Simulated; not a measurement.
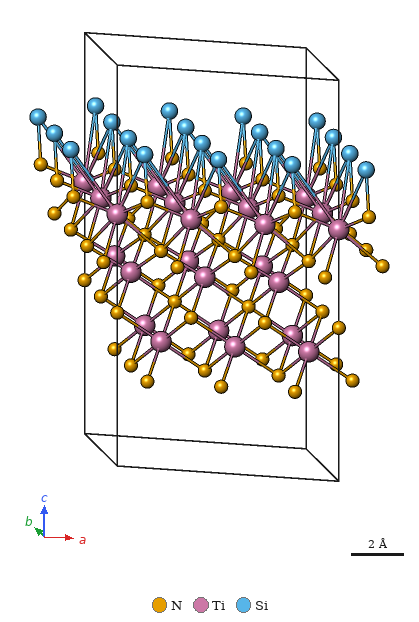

**Figure 1.** The input geometry (ball-and-stick view of the 3 × 2 repeat of the cell, with the vacuum cut short, seen slightly off an axis; bonded neighbours outside the cell are drawn too). An atom can appear more than once, as a periodic image.

**Geometry relaxation, with input and output: Ti3SiN4 (part 1 of 2)**

Ti3SiN4 (slab, 8 atoms in the cell), computed with DFT PBE, scalar-relativistic, plane waves, PAW, PAW set soft_1, no spin polarisation.

The structure derives from an entry of the Crystallography Open Database. The input holds or restrains some coordinates. Forces given for the steps count only the free coordinates.

The program's output
```
Engine: dft, aarch64-unknown-linux-gnu
Pseudopotentials: kind: paw
Pseudopotential: N, paw, valence charge 5, recommended cutoff 420 eV (normal), [file]
Pseudopotential: Ti, paw, valence charge 12, recommended cutoff 420 eV (normal), [file]
Pseudopotential: Si, paw, valence charge 4, recommended cutoff 420 eV (normal), [file]
Functional definition: PBE
  parameter kappa = 0.804
  parameter beta = 0.06672455060314922
  exchange = pbe_x(kappa = kappa, mu = beta*pi^2/3)
  correlation = pbe_c(beta = beta)
Crystal: 8 atoms, lattice volume = 176.668 Å³
Basis set: ecut = 420 eV, 3327 PW (Γ), exchange–correlation on 48×48×320 points (8 copies of the dense FFT grid, shifted against one another)
Bands: 38, of which v1, the nominal top of the filled ones, is band 30 counted from 1 (29 counted from 0)
Symmetry: 1 space group operations
Space group: P1 (ITA 1), of the structure as read, at distance tolerance 5.6e-5 Å
k-points: 41 of 81 (time reversal used)
Non-local potential: N, projectors of the file, l = 0: 2, l = 1: 2, l = 2: 1
Non-local potential: Ti, projectors of the file, l = 0: 3, l = 1: 2, l = 2: 3, l = 3: 1
Non-local potential: Si, projectors of the file, l = 0: 2, l = 1: 2, l = 2: 1
PAW form: soft (Blöchl's): semilocal exchange-correlation on the pseudo side does not see the compensation charge
PAW one-centre angular grid: N, 110 points (default); XC on 64 Gauss nodes
PAW one-centre angular grid: Ti, 590 points (default); XC on 64 Gauss nodes
PAW one-centre angular grid: Si, 110 points (default); XC on 64 Gauss nodes
Initial density: superposition of atomic densities (neutral atoms: chi_scale 0, normalization atom)
Initial wavefunctions: pseudopotential atomic-orbital guess
Functional: x = pbe(κ = 0.804, μ = 0.2195149727645171), c = pbe(β = 0.06672455060314922)
SCF iter   1: F=—  HF=-9688.956732 eV  |F-HF|=—  |Δ(HF+E_count)|=         —  Δρ=1.42e-1  dr2=9.14e1  ethr=3.10e-3  p=-0.000 e·Å  D=-2.50e-6 V/Å  ΔV_dip=0.00 eV  dr2_dipole=4.05e1  V_vac-E_F(+/−)=7.96/7.96 eV  ⟨swp⟩=7.8  Hψ=8132  notcnv=0
efield: sawtooth ramp at fractional position 0.8532 (placed from the atoms, in the widest stretch of the axis that holds none; the zero of the levels goes with the place), width 0.0400; the density the first Hamiltonian is built on has a dipole p = -0.000 e·Å; the dipole correction subtracts the counter field D = -2.50e-6 V/Å, which shifts the + side's vacuum level by +0.00 eV against the − side's; the planar-averaged density in the ramp window peaks in size at 3.4e-6 e/Å³
preconditioner: auto → LDOS  [metal: Δε(μ)=0.024 eV  Ē_g=10.067 eV  σ=0.100 eV  W_gap=0.14  n_scr=16 (ndim 8)  ℏωp=16.8 eV  f_vac=0.464  D(μ)=2.60/eV (n_scr^D=10)  β→1.0]
SCF iter   2: F=—  HF=-9710.000374 eV  |F-HF|=—  |Δ(HF+E_count)|=    2.10e1  Δρ=2.80e-1  dr2=3.55e2  ethr=3.10e-3  p=0.491 e·Å  D=5.03e-1 V/Å  ΔV_dip=-11.38 eV  dr2_dipole=1.14e2  V_vac-E_F(+/−)=2.16/13.54 eV  ⟨swp⟩=6.8  Hψ=5566  notcnv=0  defer=95  recentre
SCF iter   3: F=—  HF=-9679.257932 eV  |F-HF|=—  |Δ(HF+E_count)|=    3.07e1  Δρ=5.20e-2  dr2=2.06e1  ethr=3.10e-3  p=0.043 e·Å  D=4.38e-2 V/Å  ΔV_dip=-0.99 eV  dr2_dipole=1.21e1  V_vac-E_F(+/−)=6.37/7.36 eV  ⟨swp⟩=4.9  Hψ=4789  notcnv=0  defer=46
SCF iter   4: F=—  HF=-9677.638158 eV  |F-HF|=—  |Δ(HF+E_count)|=    1.62e0  Δρ=1.17e-2  dr2=5.19e-1  ethr=3.10e-3  p=0.155 e·Å  D=1.58e-1 V/Å  ΔV_dip=-3.58 eV  dr2_dipole=2.12e-1  V_vac-E_F(+/−)=4.42/8.00 eV  ⟨swp⟩=3.5  Hψ=3132  notcnv=0  defer=72
SCF iter   5: F=—  HF=-9677.600803 eV  |F-HF|=—  |Δ(HF+E_count)|=   3.74e-2  Δρ=8.58e-3  dr2=4.61e-1  ethr=8.65e-4  p=0.175 e·Å  D=1.80e-1 V/Å  ΔV_dip=-4.06 eV  dr2_dipole=1.31e-1  V_vac-E_F(+/−)=4.03/8.09 eV  ⟨swp⟩=2.9  Hψ=3051  notcnv=0  defer=66
SCF iter   6: F=—  HF=-9677.589732 eV  |F-HF|=—  |Δ(HF+E_count)|=   1.11e-2  Δρ=3.94e-3  dr2=3.62e-2  ethr=7.69e-4  p=0.174 e·Å  D=1.79e-1 V/Å  ΔV_dip=-4.04 eV  dr2_dipole=4.63e-4  V_vac-E_F(+/−)=3.99/8.03 eV  ⟨swp⟩=2.0  Hψ=1733  notcnv=0  defer=66
SCF iter   7: F=—  HF=-9677.587382 eV  |F-HF|=—  |Δ(HF+E_count)|=   2.35e-3  Δρ=2.41e-3  dr2=1.98e-2  ethr=6.03e-5  p=0.173 e·Å  D=1.78e-1 V/Å  ΔV_dip=-4.02 eV  dr2_dipole=6.06e-3  V_vac-E_F(+/−)=3.99/8.01 eV  ⟨swp⟩=2.0  Hψ=2082  notcnv=0  defer=66
SCF iter   8: F=—  HF=-9677.585992 eV  |F-HF|=—  |Δ(HF+E_count)|=   1.39e-3  Δρ=9.13e-4  dr2=3.03e-3  ethr=3.30e-5  p=0.175 e·Å  D=1.79e-1 V/Å  ΔV_dip=-4.05 eV  dr2_dipole=8.14e-5  V_vac-E_F(+/−)=3.99/8.04 eV  ⟨swp⟩=2.1  Hψ=2179  notcnv=0  defer=66
SCF iter   9: F=—  HF=-9677.586049 eV  |F-HF|=—  |Δ(HF+E_count)|=   5.66e-5  Δρ=8.84e-4  dr2=2.77e-3  ethr=5.05e-6  p=0.176 e·Å  D=1.80e-1 V/Å  ΔV_dip=-4.07 eV  dr2_dipole=3.67e-4  V_vac-E_F(+/−)=3.98/8.05 eV  ⟨swp⟩=2.0  Hψ=2159  notcnv=0  defer=66
SCF iter  10: F=—  HF=-9677.585804 eV  |F-HF|=—  |Δ(HF+E_count)|=   2.45e-4  Δρ=1.45e-4  dr2=1.11e-4  ethr=4.61e-6  p=0.176 e·Å  D=1.80e-1 V/Å  ΔV_dip=-4.08 eV  dr2_dipole=3.67e-5  V_vac-E_F(+/−)=3.98/8.05 eV  ⟨swp⟩=2.0  Hψ=1864  notcnv=0  defer=66
SCF iter  11: F=-9677.585792 eV  HF=-9677.585795 eV  |F-HF|=3.25e-6  |Δ(HF+E_count)|=   8.38e-6  Δρ=3.70e-5  dr2=3.99e-6  ethr=2.60e-8  p=0.176 e·Å  D=1.80e-1 V/Å  ΔV_dip=-4.08 eV  dr2_dipole=2.89e-7  V_vac-E_F(+/−)=3.98/8.05 eV  ⟨swp⟩=18.8  Hψ=10432  notcnv=0
SCF 1 converged in 11 iterations: F = -9677.585792 eV  dr2 = 3.99e-6
  greatest PAW one-centre occupation: 0.999 electrons in one spin orbital (limit 2), on the Ti atom at site 1 (counted from 0), in its partial waves of l = 0
relax step   1: F+E_penalty+E_count = -9677.58579200 eV  Δ(F+E_penalty+E_count) = +0.000e0 eV  max|allowed force component| = 3.818e-1 eV/Å  Δτ_max = 0.0000 Å  (11 SCF iters, dr2 threshold 1.56e-5 eV, accepted)
Initial density: handed on by an earlier stage of this run
Initial wavefunctions: those handed on with the density
iter 1 solved again at ethr=1.39e-6 eV; its pass at ethr=3.10e-3 eV (dr2=8.35e-4 eV) is discarded
SCF iter   1: F=—  HF=-9677.589202 eV  |F-HF|=—  |Δ(HF+E_count)|=         —  Δρ=4.52e-4  dr2=8.43e-4  ethr=1.39e-6  p=0.176 e·Å  D=1.80e-1 V/Å  ΔV_dip=-4.08 eV  dr2_dipole=3.07e-4  V_vac-E_F(+/−)=3.97/8.05 eV  ⟨swp⟩=2.0  Hψ=4722  notcnv=0  defer=20
efield: sawtooth ramp at fractional position 0.8532 (handed on by an earlier solve), width 0.0400; the density the first Hamiltonian is built on has a dipole p = 0.176 e·Å; the dipole correction subtracts the counter field D = 1.80e-1 V/Å, which shifts the + side's vacuum level by -4.08 eV against the − side's; the planar-averaged density in the ramp window peaks in size at 4.3e-6 e/Å³
preconditioner: auto → LDOS  [metal: Δε(μ)=0.022 eV  Ē_g=7.904 eV  σ=0.100 eV  W_gap=0.13  n_scr=16 (ndim 8)  ℏωp=16.8 eV  f_vac=0.477  D(μ)=3.44/eV (n_scr^D=12)  β→1.0]
SCF iter   2: F=—  HF=-9677.589136 eV  |F-HF|=—  |Δ(HF+E_count)|=   6.60e-5  Δρ=2.19e-4  dr2=9.45e-5  ethr=1.39e-6  p=0.176 e·Å  D=1.81e-1 V/Å  ΔV_dip=-4.09 eV  dr2_dipole=3.54e-7  V_vac-E_F(+/−)=3.96/8.05 eV  ⟨swp⟩=2.0  Hψ=2139  notcnv=0  defer=20
SCF iter   3: F=—  HF=-9677.589120 eV  |F-HF|=—  |Δ(HF+E_count)|=   1.64e-5  Δρ=7.00e-5  dr2=1.72e-5  ethr=1.58e-7  p=0.177 e·Å  D=1.81e-1 V/Å  ΔV_dip=-4.09 eV  dr2_dipole=7.71e-8  V_vac-E_F(+/−)=3.96/8.05 eV  ⟨swp⟩=2.7  Hψ=2458  notcnv=0  defer=20
SCF iter   4: F=-9677.589116 eV  HF=-9677.589120 eV  |F-HF|=3.69e-6  |Δ(HF+E_count)|=   5.40e-7  Δρ=3.51e-5  dr2=3.91e-6  ethr=1.52e-8  p=0.177 e·Å  D=1.81e-1 V/Å  ΔV_dip=-4.09 eV  dr2_dipole=3.21e-7  V_vac-E_F(+/−)=3.96/8.05 eV  ⟨swp⟩=12.6  Hψ=7495  notcnv=0
SCF 2 converged in 4 iterations: F = -9677.589116 eV  dr2 = 3.91e-6
relax step   2: F+E_penalty+E_count = -9677.58911582 eV  Δ(F+E_penalty+E_count) = -3.324e-3 eV  max|allowed force component| = 2.588e-1 eV/Å  Δτ_max = 0.0104 Å  (4 SCF iters, dr2 threshold 9.11e-6 eV, accepted)
SCF iter   1: F=—  HF=-9677.592464 eV  |F-HF|=—  |Δ(HF+E_count)|=         —  Δρ=9.57e-4  dr2=3.86e-3  ethr=6.48e-5  p=0.177 e·Å  D=1.81e-1 V/Å  ΔV_dip=-4.09 eV  dr2_dipole=1.52e-3  V_vac-E_F(+/−)=3.96/8.05 eV  ⟨swp⟩=2.0  Hψ=3138  notcnv=0  defer=27
efield: sawtooth ramp at fractional position 0.8532 (handed on by an earlier solve), width 0.0400; the density the first Hamiltonian is built on has a dipole p = 0.177 e·Å; the dipole correction subtracts the counter field D = 1.81e-1 V/Å, which shifts the + side's vacuum level by -4.09 eV against the − side's; the planar-averaged density in the ramp window peaks in size at 4.2e-6 e/Å³
preconditioner: auto → LDOS  [metal: Δε(μ)=0.025 eV  Ē_g=7.890 eV  σ=0.100 eV  W_gap=0.14  n_scr=16 (ndim 8)  ℏωp=16.8 eV  f_vac=0.476  D(μ)=3.50/eV (n_scr^D=12)  β→1.0]
SCF iter   2: F=—  HF=-9677.592209 eV  |F-HF|=—  |Δ(HF+E_count)|=   2.55e-4  Δρ=4.64e-4  dr2=4.16e-4  ethr=6.43e-6  p=0.178 e·Å  D=1.82e-1 V/Å  ΔV_dip=-4.11 eV  dr2_dipole=1.42e-6  V_vac-E_F(+/−)=3.94/8.05 eV  ⟨swp⟩=2.2  Hψ=2608  notcnv=0  defer=25
SCF iter   3: F=—  HF=-9677.592124 eV  |F-HF|=—  |Δ(HF+E_count)|=   8.59e-5  Δρ=1.15e-4  dr2=4.42e-5  ethr=6.94e-7  p=0.178 e·Å  D=1.82e-1 V/Å  ΔV_dip=-4.13 eV  dr2_dipole=1.46e-6  V_vac-E_F(+/−)=3.93/8.05 eV  ⟨swp⟩=2.5  Hψ=2336  notcnv=0  defer=25
SCF iter   4: F=—  HF=-9677.592118 eV  |F-HF|=—  |Δ(HF+E_count)|=   5.20e-6  Δρ=3.28e-5  dr2=4.19e-6  ethr=7.37e-8  p=0.178 e·Å  D=1.82e-1 V/Å  ΔV_dip=-4.12 eV  dr2_dipole=2.11e-7  V_vac-E_F(+/−)=3.93/8.05 eV  ⟨swp⟩=2.8  Hψ=2487  notcnv=0  defer=25
SCF iter   5: F=-9677.592118 eV  HF=-9677.592119 eV  |F-HF|=1.24e-6  |Δ(HF+E_count)|=   8.50e-7  Δρ=2.20e-5  dr2=1.56e-6  ethr=6.98e-9  p=0.178 e·Å  D=1.82e-1 V/Å  ΔV_dip=-4.13 eV  dr2_dipole=4.33e-8  V_vac-E_F(+/−)=3.93/8.05 eV  ⟨swp⟩=13.9  Hψ=7617  notcnv=0
SCF 3 converged in 5 iterations: F = -9677.592118 eV  dr2 = 1.56e-6
relax step   3: F+E_penalty+E_count = -9677.59211797 eV  Δ(F+E_penalty+E_count) = -3.002e-3 eV  max|allowed force component| = 1.484e-2 eV/Å  Δτ_max = 0.0223 Å  (5 SCF iters, dr2 threshold 4.19e-6 eV, accepted)
iter 1 solved again at ethr=2.59e-9 eV; its pass at ethr=3.10e-3 eV (dr2=1.55e-6 eV) is discarded
SCF iter   1: F=—  HF=-9677.592105 eV  |F-HF|=—  |Δ(HF+E_count)|=         —  Δρ=2.21e-5  dr2=1.55e-6  ethr=2.59e-9  p=0.178 e·Å  D=1.82e-1 V/Å  ΔV_dip=-4.13 eV  dr2_dipole=4.99e-8  V_vac-E_F(+/−)=3.93/8.05 eV  ⟨swp⟩=1.0  Hψ=4100  notcnv=0
efield: sawtooth ramp at fractional position 0.8532 (handed on by an earlier solve), width 0.0400; the density the first Hamiltonian is built on has a dipole p = 0.178 e·Å; the dipole correction subtracts the counter field D = 1.82e-1 V/Å, which shifts the + side's vacuum level by -4.13 eV against the − side's; the planar-averaged density in the ramp window peaks in size at 4.2e-6 e/Å³
preconditioner: auto → LDOS  [metal: Δε(μ)=0.028 eV  Ē_g=7.891 eV  σ=0.100 eV  W_gap=0.16  n_scr=16 (ndim 8)  ℏωp=16.8 eV  f_vac=0.476  D(μ)=3.50/eV (n_scr^D=12)  β→1.0]
SCF iter   2: F=—  HF=-9677.592120 eV  |F-HF|=—  |Δ(HF+E_count)|=   1.46e-5  Δρ=4.14e-5  dr2=5.30e-6  ethr=2.59e-9  p=0.178 e·Å  D=1.82e-1 V/Å  ΔV_dip=-4.13 eV  dr2_dipole=9.11e-8  V_vac-E_F(+/−)=3.93/8.05 eV  ⟨swp⟩=2.0  Hψ=2663  notcnv=0
SCF iter   3: F=-9677.592119 eV  HF=-9677.592119 eV  |F-HF|=1.02e-8  |Δ(HF+E_count)|=   3.06e-7  Δρ=2.54e-6  dr2=2.42e-8  ethr=1.67e-10  p=0.178 e·Å  D=1.82e-1 V/Å  ΔV_dip=-4.13 eV  dr2_dipole=1.21e-10  V_vac-E_F(+/−)=3.93/8.05 eV  ⟨swp⟩=5.1  Hψ=7837  notcnv=0
SCF 4 converged in 3 iterations: F = -9677.592119 eV  dr2 = 2.42e-8
relax step   4: F+E_penalty+E_count = -9677.59211929 eV  Δ(F+E_penalty+E_count) = -1.318e-6 eV  max|allowed force component| = 1.495e-2 eV/Å  Δτ_max = 0.0000 Å  (3 SCF iters, accepted)
```

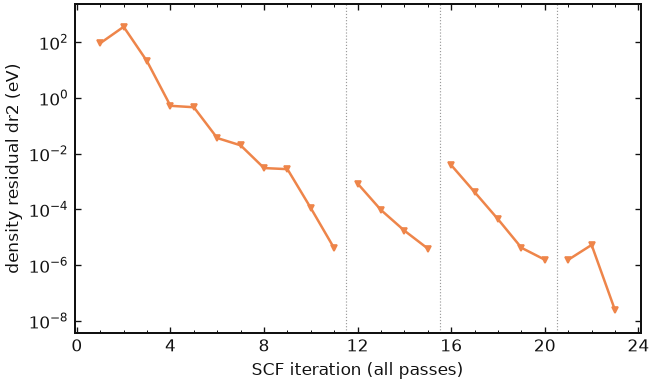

**Figure 2.** Convergence of the self-consistent field: density residual dr2 against the SCF iteration. The dotted lines part the SCF passes of the relaxation: geometry steps, rejected trials and re-solves on a re-selected basis. The passes take 11, 4, 5 and 3 iterations.

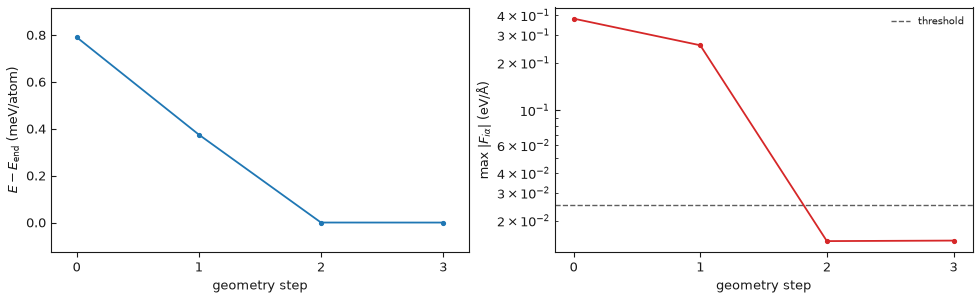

**Figure 3.** Progress of the restrained relaxation, step by step (the first geometry is step 0 here and step 1 in the log).

Time and hardware: the PBE relaxation behind this (8 atoms in its input) took 1.7 min on 2 threads of Arm Neoverse N1, with a peak memory of 0.55 GiB. Command: `dft run input.yaml --threads 2 --pin off --max-ram 6144MiB --backend cpu --events-out ev --progress --plain --runs-dir out`. The host was shared, so the time is rough. The program was a development build.
